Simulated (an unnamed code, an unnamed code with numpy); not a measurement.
# SnO: photoexcited carriers and the lattice, part 2 of 2

Aim: how do the phonons, stress and gap of SnO respond when electrons are lifted over the gap? The cell was relaxed beforehand at this level; its volume lies 8.6 % under that of the starting entry.

unnamed code; DFT PBEsol, scalar-relativistic, plane waves, PAW.

So far, gap on the ground-state mesh (eV): step 2 (tighter thresholds) 1.24; step 3 (self-consistent run, excited electrons 0 e/cell) 1.24. The relaxed cell has a, b, c = 3.318, 5.716, 3.875 Å (conventional setting).

### 4. Phonons, excited electrons 0 e/cell

Small displacements give forces, and their differences give the force constants; the supercell sets the range that they can have.

Contents of input.yaml:

```yaml
crystal:
  lattice:
    - [3.3180500015, 0.0, 0.0]
    - [0.0, 5.7157562414, 0.0]
    - [0.0, 0.0, 3.8748879545]
  atoms:
    - { symbol: Sn, position: [0.0, 0.2336430498, 0.5271000477] }
    - { symbol: Sn, position: [0.5, 0.7663569502, 0.0271000477] }
    - { symbol: O, position: [0.0, 0.8850127579, 0.7229009523] }
    - { symbol: O, position: [0.5, 0.1149872421, 0.2229009523] }
kpoints:
  mp_grid: { grid: [10, 6, 10] }
hamiltonian:
  xc: pbesol
scf:
  occupations: { method: fermi_dirac, width: 0.05 }
  n_extra_bands: 10
output:
  eigenvalues: true
phonons:
  method: fd
  supercell: [1, 1, 1]
```

Launch:

```
$ dft run input.yaml --threads 4 --pin off --max-ram 8192MiB --backend cpu --events-out ev --progress --plain --runs-dir out
```

Numbers of over 12 decimals in the logs are rounded to 6 here.

What it wrote:

```text
[...]
Crystal: 4 atoms, lattice volume = 73.488 Å³
Basis set: ecut = 420 eV, 1433 PW (Γ), exchange–correlation on 48×80×54 points (8 copies of the dense FFT grid, shifted against one another)
Bands: 30, of which v1, the nominal top of the filled ones, is band 20 counted from 1 (19 counted from 0)
Symmetry: 4 space group operations
k-points: 144 of 600 (time reversal used)
[...]
SCF iter   1: F=—  HF=-13021.077791 eV  |F-HF|=—  |Δ(HF+E_count)|=         —  Δρ=1.49e-2  dr2=1.57e-1  ethr=1.77e-3  ⟨swp⟩=6.3  Hψ=20746  notcnv=0  defer=103
[...]
SCF iter   9: F=-13021.044029 eV  HF=-13021.044029 eV  |F-HF|=0.00e0  |Δ(HF+E_count)|=  2.53e-10  Δρ=1.50e-7  dr2=8.35e-12  ethr=1.00e-12  ⟨swp⟩=9.7  Hψ=21751  notcnv=0
SCF 1 converged in 9 iterations: F = -13021.044029 eV  dr2 = 8.35e-12
[...]
Symmetry: 2 space group operations
k-points: 192 of 600 (time reversal used)
[...]
SCF iter   7: F=-13021.043990 eV  HF=-13021.043990 eV  |F-HF|=3.64e-12  |Δ(HF+E_count)|=  1.46e-11  Δρ=9.21e-8  dr2=5.30e-12  ethr=1.00e-12  ⟨swp⟩=5.0  Hψ=22676  notcnv=0
SCF 2 converged in 7 iterations: F = -13021.043990 eV  dr2 = 5.30e-12
[...]
SCF iter   8: F=-13021.043988 eV  HF=-13021.043988 eV  |F-HF|=0.00e0  |Δ(HF+E_count)|=  1.82e-12  Δρ=2.76e-10  dr2=3.33e-17  ethr=1.00e-12  ⟨swp⟩=2.1  Hψ=13157  notcnv=0
SCF 3 converged in 8 iterations: F = -13021.043988 eV  dr2 = 3.33e-17
Symmetry: 1 space group operations
k-points: 304 of 600 (time reversal used)
[...]
SCF iter   7: F=-13021.044010 eV  HF=-13021.044010 eV  |F-HF|=1.82e-12  |Δ(HF+E_count)|=  7.28e-12  Δρ=6.14e-8  dr2=2.42e-12  ethr=1.00e-12  ⟨swp⟩=6.0  Hψ=32408  notcnv=0
SCF 4 converged in 7 iterations: F = -13021.044010 eV  dr2 = 2.42e-12
[...]
SCF iter   8: F=-13021.044009 eV  HF=-13021.044009 eV  |F-HF|=3.64e-12  |Δ(HF+E_count)|=    0.00e0  Δρ=1.66e-10  dr2=8.96e-18  ethr=1.00e-12  ⟨swp⟩=2.1  Hψ=20833  notcnv=0
SCF 5 converged in 8 iterations: F = -13021.044009 eV  dr2 = 8.96e-18
[...]
SCF iter   7: F=-13021.043999 eV  HF=-13021.043999 eV  |F-HF|=3.64e-12  |Δ(HF+E_count)|=  5.46e-12  Δρ=3.01e-8  dr2=3.44e-13  ethr=1.00e-12  ⟨swp⟩=5.1  Hψ=19598  notcnv=0
SCF 6 converged in 7 iterations: F = -13021.043999 eV  dr2 = 3.44e-13
[...]
SCF iter   8: F=-13021.044000 eV  HF=-13021.044000 eV  |F-HF|=3.64e-12  |Δ(HF+E_count)|=  1.82e-12  Δρ=3.74e-10  dr2=6.46e-17  ethr=1.00e-12  ⟨swp⟩=2.1  Hψ=13104  notcnv=0
SCF 7 converged in 8 iterations: F = -13021.044000 eV  dr2 = 6.46e-17
[...]
SCF iter   7: F=-13021.044006 eV  HF=-13021.044006 eV  |F-HF|=7.28e-12  |Δ(HF+E_count)|=  1.09e-11  Δρ=5.05e-8  dr2=8.66e-13  ethr=1.00e-12  ⟨swp⟩=5.1  Hψ=31070  notcnv=0
SCF 8 converged in 7 iterations: F = -13021.044006 eV  dr2 = 8.66e-13
[...]
SCF iter   8: F=-13021.044007 eV  HF=-13021.044007 eV  |F-HF|=7.28e-12  |Δ(HF+E_count)|=  1.09e-11  Δρ=5.98e-10  dr2=7.74e-17  ethr=1.00e-12  ⟨swp⟩=2.1  Hψ=20867  notcnv=0
SCF 9 converged in 8 iterations: F = -13021.044007 eV  dr2 = 7.74e-17
SCF converged after 9 iterations
Free energy (F): -13021.044029 eV
[...]
Internal energy: -13021.044029 eV  (E = F + TS)
E sigma→0 (E₀):  -13021.044029 eV
Entropy (-TS):   -0.000000 eV (-0.000 meV/atom)
Fermi energy:    8.968631 eV
[...]
--- Forces (eV/Å), atoms counted from 1 ---
  atom   1  Sn     0.00000000     0.00048993     0.00011356
  atom   2  Sn     0.00000000    -0.00048993     0.00011356
  atom   3  O      0.00000000    -0.00020468    -0.00011331
  atom   4  O      0.00000000     0.00020468    -0.00011331
  max |Σ_I F_I| component: 4.98e-7 eV/Å
--- Band table (eV; the first three rows and the last of 144) ---
  k-point 0: bands = [... 16 lower, 4.5263, 5.6111, 6.0962, 8.3417, 11.5493, 11.6350, 14.6358, 14.6375, ... 6 higher]
  k-point 1: bands = [... 16 lower, 4.5920, 5.5902, 6.2433, 8.1971, 11.4878, 11.6253, 14.1292, 14.6541, ... 6 higher]
  k-point 2: bands = [... 16 lower, 4.7591, 5.5249, 6.5334, 7.7966, 11.1775, 11.7787, 13.2595, 14.6894, ... 6 higher]
  k-point 143: bands = [... 16 lower, 4.4964, 4.4964, 7.8575, 7.8575, 10.7131, 10.7131, 12.5070, 12.5070, ... 6 higher]
--- Phonons: 8 displaced members + reference (amplitude 0.0025 Å, Σ member SCF iterations 60) ---
  symmetry images taken by strict's conditions (phonons.symmetry_images: auto; settled by no image being taken that strict refuses)
  ASR residual: 3.686e-4 → 0.000e0 eV/Å²; symmetrization residual: 1.883e-4 eV/Å²
  largest component of a force at the reference: 4.9e-4 eV/Å
  ASR residual per site (eV/Å²): 3.69e-4 3.69e-4 9.88e-5 9.88e-5
  Γ frequencies (cm⁻¹): 0.00 0.00 0.00 97.92 126.33 155.36 239.91 322.33 324.93 408.72 468.66 479.49
  density of states and harmonic sums: on the 19×11×16 q-mesh, interpolated from the force constants of a 1×1×1 supercell (no non-analytic term)
  largest difference from the sums on the solved wave vectors: F 5.55e-1 eV, S 8.13e-4 and C_V 2.58e-4 eV/K
  zero-point energy: 0.177295 eV/cell   skipped modes (ω ≤ 0): 18, of them read as no rigid motion or as one in doubt: 15 (8.971e-3 modes/cell left out, lowest 0.00 cm⁻¹)   left out of the sums: 8.22e-4 of the cell's modes: C_V's classical limit lies that fraction below 3 k_B per atom; for a crystal, a wire or a layer, F and S can be off by more, and a phonons.interpolated_qmesh denser along its periods is the remedy for the sampling
```

Run time: 84 s. Hardware: 4 threads of Arm Neoverse V2, shared host; peak memory 0.96 GiB; 5.5 min of CPU time.

Numbers from this step:

```yaml
point_group: mm2
```

### 5. Self-consistent run, excited carriers

input.yaml: that of step 4 with these lines changed.

```diff
@@ -15,8 +15,8 @@
 scf:
-  occupations: { method: fermi_dirac, width: 0.05 }
+  occupations: { method: fermi_dirac, width: 0.05, conduction_electrons: 0.04 }
   n_extra_bands: 10
 output:
+  forces: true
+  stress: true
   eigenvalues: true
-phonons:
-  method: fd
-  supercell: [1, 1, 1]
+  populations: true
```

What it wrote:

```text
[...]
Crystal: 4 atoms, lattice volume = 73.488 Å³
Basis set: ecut = 420 eV, 1433 PW (Γ), exchange–correlation on 48×80×54 points (8 copies of the dense FFT grid, shifted against one another)
Bands: 31, of which v1, the nominal top of the filled ones, is band 20 counted from 1 (19 counted from 0)
Symmetry: 4 space group operations
[...]
k-points: 144 of 600 (time reversal used)
[...]
k-point 2: bands = [... 16 lower, 4.7481, 5.5122, 6.5208, 7.7855, 11.1699, 11.7715, 13.2525, 14.6840, ... 7 higher]
  k-point 143: bands = [... 16 lower, 4.4881, 4.4881, 7.8467, 7.8467, 10.7061, 10.7061, 12.5023, 12.5023, ... 7 higher]
--- Löwdin populations: 4 sites ---
  site symbol       q [e]
     0     Sn     13.1788
     1     Sn     13.1788
     2      O      6.7458
     3      O      6.7458
  spilling = 0.003773 (of n_electrons = 40.000000)
[key lines of the parts left out:]
SCF converged after 10 iterations
Free energy (F): -13020.985910 eV
Fermi energy:    9.012948 (holes 8.172388, electrons 9.853507) eV
P = ⅓ Tr σ = -0.0752 GPa (-0.752 kbar)
```

Wall time 10 s (4 threads); peak memory 0.59 GiB.

### 6. Phonons, excited electrons 0.04 e/cell

input.yaml: that of step 5 with these lines changed.

```diff
@@ -18,5 +18,5 @@
 output:
-  forces: true
-  stress: true
   eigenvalues: true
-  populations: true
+phonons:
+  method: fd
+  supercell: [1, 1, 1]
```

What it wrote:

```text
[...]
Crystal: 4 atoms, lattice volume = 73.488 Å³
Basis set: ecut = 420 eV, 1433 PW (Γ), exchange–correlation on 48×80×54 points (8 copies of the dense FFT grid, shifted against one another)
Bands: 31, of which v1, the nominal top of the filled ones, is band 20 counted from 1 (19 counted from 0)
Symmetry: 4 space group operations
k-points: 144 of 600 (time reversal used)
[...]
k-point 2: bands = [... 16 lower, 4.7481, 5.5121, 6.5208, 7.7855, 11.1699, 11.7715, 13.2525, 14.6840, ... 7 higher]
  k-point 143: bands = [... 16 lower, 4.4881, 4.4881, 7.8467, 7.8467, 10.7061, 10.7061, 12.5023, 12.5023, ... 7 higher]
[...]
ASR residual: 2.346e-4 → 0.000e0 eV/Å²; symmetrization residual: 1.343e-4 eV/Å²
  largest component of a force at the reference: 3.0e-2 eV/Å
  ASR residual per site (eV/Å²): 2.35e-4 2.35e-4 1.27e-4 1.27e-4
[...]
[key lines of the parts left out:]
SCF converged after 13 iterations
Free energy (F): -13020.985910 eV
Fermi energy:    9.012936 (holes 8.172374, electrons 9.853498) eV
```

The job ended after 87 s (4 threads; peak memory 0.96 GiB).

### 7. Self-consistent run, excited carriers

input.yaml, the sections that differ from step 6:

```yaml
scf:
  occupations: { method: fermi_dirac, width: 0.05, conduction_electrons: 0.16 }
  n_extra_bands: 10
output:
  forces: true
  stress: true
  eigenvalues: true
  populations: true
# crystal, kpoints, hamiltonian: as in step 6
# phonons: removed
```

What it wrote:

```text
[...]
Crystal: 4 atoms, lattice volume = 73.488 Å³
Basis set: ecut = 420 eV, 1433 PW (Γ), exchange–correlation on 48×80×54 points (8 copies of the dense FFT grid, shifted against one another)
Bands: 31, of which v1, the nominal top of the filled ones, is band 20 counted from 1 (19 counted from 0)
Symmetry: 4 space group operations
[...]
k-points: 144 of 600 (time reversal used)
[...]
k-point 2: bands = [... 16 lower, 4.7211, 5.4787, 6.4885, 7.7541, 11.1517, 11.7523, 13.2351, 14.6685, ... 7 higher]
  k-point 143: bands = [... 16 lower, 4.4664, 4.4664, 7.8174, 7.8174, 10.6855, 10.6855, 12.4871, 12.4871, ... 7 higher]
--- Löwdin populations: 4 sites ---
  site symbol       q [e]
     0     Sn     13.1815
     1     Sn     13.1815
     2      O      6.7418
     3      O      6.7418
  spilling = 0.003839 (of n_electrons = 40.000000)
[key lines of the parts left out:]
SCF converged after 10 iterations
Free energy (F): -13020.752042 eV
Fermi energy:    9.026718 (holes 7.954375, electrons 10.099062) eV
P = ⅓ Tr σ = -0.1715 GPa (-1.715 kbar)
```

Elapsed: 10 s, on 4 threads; peak memory 0.59 GiB.

The largest force, 0.12 eV/Å, shows that the atoms would still move at this level, mesh and basis.

### 8. Phonons, excited electrons 0.16 e/cell

input.yaml: that of step 7 with these lines changed.

```diff
@@ -18,5 +18,5 @@
 output:
-  forces: true
-  stress: true
   eigenvalues: true
-  populations: true
+phonons:
+  method: fd
+  supercell: [1, 1, 1]
```

What it wrote:

```text
[...]
Crystal: 4 atoms, lattice volume = 73.488 Å³
Basis set: ecut = 420 eV, 1433 PW (Γ), exchange–correlation on 48×80×54 points (8 copies of the dense FFT grid, shifted against one another)
Bands: 31, of which v1, the nominal top of the filled ones, is band 20 counted from 1 (19 counted from 0)
Symmetry: 4 space group operations
k-points: 144 of 600 (time reversal used)
[...]
k-point 2: bands = [... 16 lower, 4.7210, 5.4787, 6.4885, 7.7541, 11.1518, 11.7523, 13.2351, 14.6685, ... 7 higher]
  k-point 143: bands = [... 16 lower, 4.4664, 4.4664, 7.8174, 7.8174, 10.6855, 10.6855, 12.4871, 12.4871, ... 7 higher]
[...]
ASR residual: 2.391e-4 → 0.000e0 eV/Å²; symmetrization residual: 3.691e-4 eV/Å²
  largest component of a force at the reference: 1.2e-1 eV/Å
  ASR residual per site (eV/Å²): 1.23e-4 1.23e-4 2.39e-4 2.39e-4
[...]
[key lines of the parts left out:]
SCF converged after 13 iterations
Free energy (F): -13020.752042 eV
Fermi energy:    9.026710 (holes 7.954364, electrons 10.099055) eV
```

Wall time 87 s (4 threads); peak memory 0.96 GiB.

### 9. Self-consistent run, excited carriers

input.yaml, the sections that differ from step 8:

```yaml
scf:
  occupations: { method: fermi_dirac, width: 0.05, conduction_electrons: 0.4 }
  n_extra_bands: 10
output:
  forces: true
  stress: true
  eigenvalues: true
  populations: true
# crystal, kpoints, hamiltonian: as in step 8
# phonons: removed
```

What it wrote:

```text
[...]
Crystal: 4 atoms, lattice volume = 73.488 Å³
Basis set: ecut = 420 eV, 1433 PW (Γ), exchange–correlation on 48×80×54 points (8 copies of the dense FFT grid, shifted against one another)
Bands: 31, of which v1, the nominal top of the filled ones, is band 20 counted from 1 (19 counted from 0)
Symmetry: 4 space group operations
[...]
k-points: 144 of 600 (time reversal used)
[...]
k-point 2: bands = [... 16 lower, 4.6764, 5.4216, 6.4358, 7.7016, 11.1208, 11.7187, 13.2052, 14.6415, ... 7 higher]
  k-point 143: bands = [... 16 lower, 4.4293, 4.4293, 7.7651, 7.7651, 10.6494, 10.6494, 12.4601, 12.4601, ... 7 higher]
--- Löwdin populations: 4 sites ---
  site symbol       q [e]
     0     Sn     13.1852
     1     Sn     13.1852
     2      O      6.7347
     3      O      6.7347
  spilling = 0.004004 (of n_electrons = 40.000000)
[key lines of the parts left out:]
SCF converged after 10 iterations
Free energy (F): -13020.176369 eV
Fermi energy:    9.013364 (holes 7.710329, electrons 10.316400) eV
P = ⅓ Tr σ = -0.2147 GPa (-2.147 kbar)
```

Elapsed: 11 s, on 4 threads; peak memory 0.59 GiB.

### 10. Phonons, excited electrons 0.4 e/cell

input.yaml: that of step 9 with these lines changed.

```diff
@@ -18,5 +18,5 @@
 output:
-  forces: true
-  stress: true
   eigenvalues: true
-  populations: true
+phonons:
+  method: fd
+  supercell: [1, 1, 1]
```

What it wrote:

```text
[...]
Crystal: 4 atoms, lattice volume = 73.488 Å³
Basis set: ecut = 420 eV, 1433 PW (Γ), exchange–correlation on 48×80×54 points (8 copies of the dense FFT grid, shifted against one another)
Bands: 31, of which v1, the nominal top of the filled ones, is band 20 counted from 1 (19 counted from 0)
Symmetry: 4 space group operations
k-points: 144 of 600 (time reversal used)
[...]
k-point 2: bands = [... 16 lower, 4.6764, 5.4216, 6.4358, 7.7016, 11.1208, 11.7187, 13.2052, 14.6415, ... 7 higher]
  k-point 143: bands = [... 16 lower, 4.4293, 4.4293, 7.7651, 7.7651, 10.6494, 10.6494, 12.4601, 12.4601, ... 7 higher]
[...]
ASR residual: 2.845e-4 → 0.000e0 eV/Å²; symmetrization residual: 1.929e-4 eV/Å²
  largest component of a force at the reference: 2.8e-1 eV/Å
  ASR residual per site (eV/Å²): 2.84e-4 2.84e-4 2.24e-4 2.24e-4
[...]
[key lines of the parts left out:]
SCF converged after 13 iterations
Free energy (F): -13020.176369 eV
Fermi energy:    9.013360 (holes 7.710326, electrons 10.316395) eV
```

It took 90 s on 4 threads; peak memory 0.96 GiB; 5.9 min of CPU time.

### 11. The series

This step: DFT PBEsol, scalar-relativistic, plane waves, PAW (unnamed code with numpy post-processing).

At the cell of the ground state; adiabatic phonons, no LO-TO term. Series, by row:

```csv
x electrons a cell held in the conduction bands (e/cell),carriers (cm^-3),pressure change (GPa),gap between the band sets (eV),Fermi level - valence top (eV),largest force component (eV/Å),highest Γ mode (cm⁻¹),lowest optical Γ mode (cm⁻¹),lowest mode off Γ (cm⁻¹)
0,0,-0.004,1.236,-,7.00e-4,479.5,97.9,-
0.04,5.44e20,-0.074,1.246,-,0.03,473,96.8,-
0.16,2.18e21,-0.17,1.268,-,0.121,461.1,93.3,-
0.4,5.44e21,-0.213,1.304,-,0.2761,444.3,83.3,-
```

Table of frequency by x electrons a cell held in the conduction bands:

```csv
x electrons a cell held in the conduction bands (e/cell),highest Γ mode (cm⁻¹),lowest optical Γ mode (cm⁻¹)
0.000,480,97.9
0.040,473,96.8
0.160,461,93.3
0.400,444,83.3
```

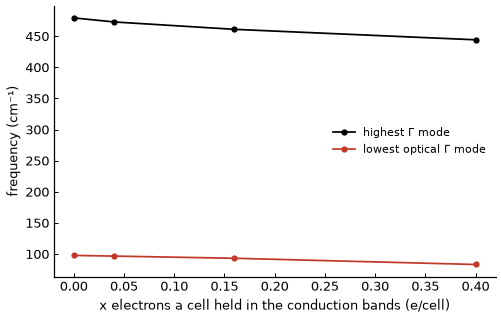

Frequency against x electrons a cell held in the conduction bands.

### 12. Results

```
x electrons a cell held in the conduction bands (e/cell), first and last : 0 and 0.4
carriers (cm^-3), first and last                                         : 0 and 5.44e21
pressure change (GPa), first and last                                    : -0.004 and -0.213
gap between the band sets (eV), first and last                           : 1.236 and 1.304
largest force component (eV/Å), first and last                           : 7.00e-4 and 0.2761
highest Γ mode (cm⁻¹), first and last                                    : 479.5 and 444.3
lowest optical Γ mode (cm⁻¹), first and last                             : 97.9 and 83.3
```

With 0.4 excited electrons a cell the highest zone-centre frequency falls by 7.3 %. The highest zone-centre frequency goes from 480 to 444 cm⁻¹ at the last point. At the last point the carriers lower the mean pressure on the clamped cell by 0.2 GPa. Frequencies are ranked by size, not followed by pattern, so where modes cross a single mode can soften far more than these figures show. In the members of the series only the zone centre was solved for the phonons. The ions stay at their ground-state places. The gap column is the Kohn–Sham value and leaves out the change in screened exchange among the carriers. Electrons and holes keep separate Fermi levels, as after a light pulse and before recombination. Spin–orbit coupling is left out, which can shift and split bands of the heavier elements.

[Launcher and loader lines and one remark on files are left out of these logs.]

[Logs are printed without paths, hosts, clocks, repeated set-up lines and the standing remarks that a program may print on its own settings, such as how far it seeks lower states.]

[Hosts, paths, dates, database ids (printed as entryN), source tags and the programs' standing remarks are cut or masked in the printed files.]
